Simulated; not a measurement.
# Monolayer 1T-SiTe₂ as photoemission might map it

A single sheet of 1T-SiTe₂, cut from the crystal (space group P3̄m1), with relaxed atoms (a = 4.280 Å in the plane). On the left, the states along lines of the zone; on the right, cuts at fixed wave vector, each scaled to its own maximum. Calculated with the r²SCAN functional (a plane-wave cutoff of 500 eV and 6 × 6 × 1 k-points). Zero is the Fermi level.

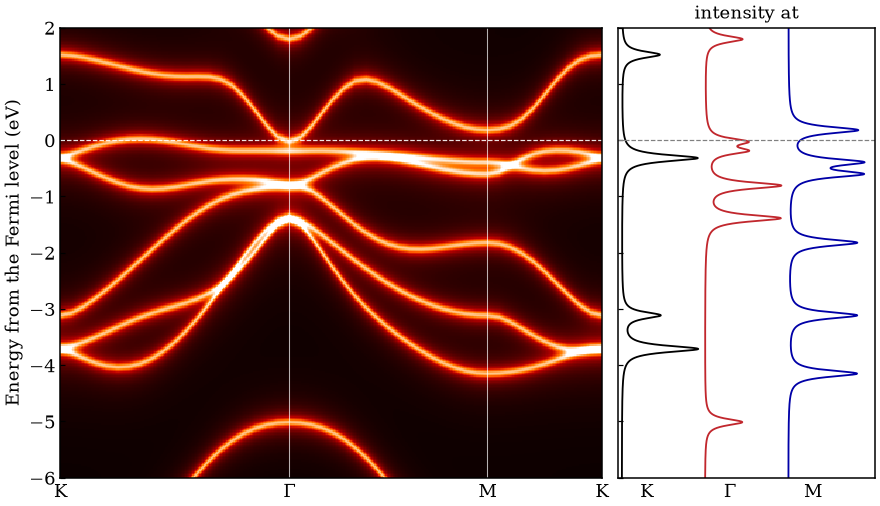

## Read from the plot

1. At which energies does the curve at Γ peak, counting down from zero?
2. Is this a metal or does it have a gap?

## Answers

1. At −0.03, −0.19 and −0.81 eV (and deeper ones).
2. Bands cross the Fermi level on this path, so the sheet is a metal in this calculation.

For this picture levels are drawn 140 meV wide (full width at half height), and joined by number between the computed points, so a crossing can look like a narrow gap; bright means much weight. Intensities here are pure spectral weight; light polarisation and matrix elements would change them. Photoemission itself sees only the part below zero. Whether SiTe₂ takes this crystal structure at room conditions isn't tested here. Counted by oxidation states this would be a semiconductor: r²SCAN makes gaps too small and may have closed this one, or nearly so. The run has no spin–orbit coupling, which matters for Te.

Cost of the run (SCF, states at listed k-points, fields at the nuclei and DOS, r2SCAN, SiTe2, 3 atoms, k-mesh 6×6×1, cutoff 500 eV): 19 s of wall time on 2 threads of Arm Neoverse V2, shared host.
